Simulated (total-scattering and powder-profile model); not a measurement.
# G(r) of MgCd with X-rays and with neutrons

MgCd (space group P6̄m2, No. 187), a = 3.124 Å and c = 16.093 Å (computed by DFT). Both functions were computed from this structure, cut at Q = 35 Å⁻¹.

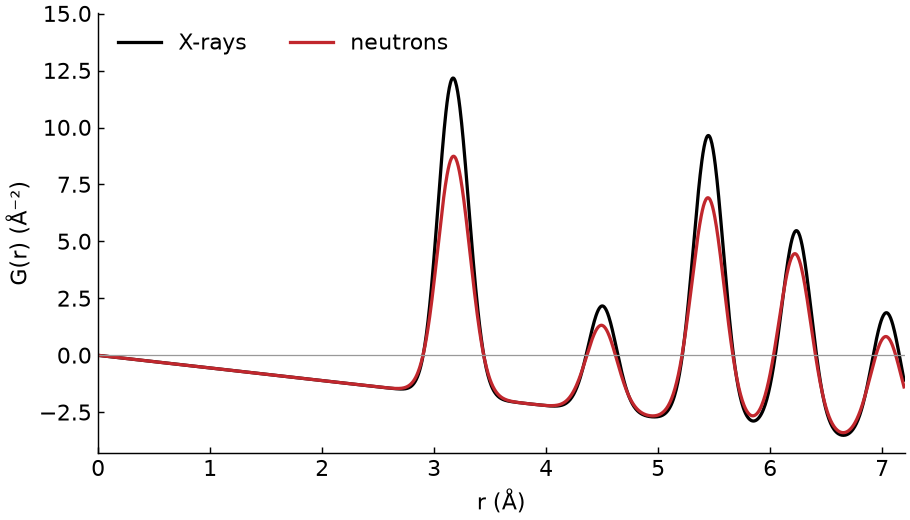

Every pair of atoms contributes at the same distance to both curves, but not with the same weight, since it counts by the product of what both atoms scatter. Cd–Cd pairs, nearest at 3.12 Å, have a weight of 2.56 with X-rays and 0.90 with neutrons (1 would be a pair of average scatterers). X-rays weigh atoms by their electrons (Cd 48 and Mg 12), neutrons by nuclear scattering lengths (Cd 4.9 fm and Mg 5.4 fm). The structure is taken as given: this run doesn't tell whether it is the form that the compound takes at room conditions.
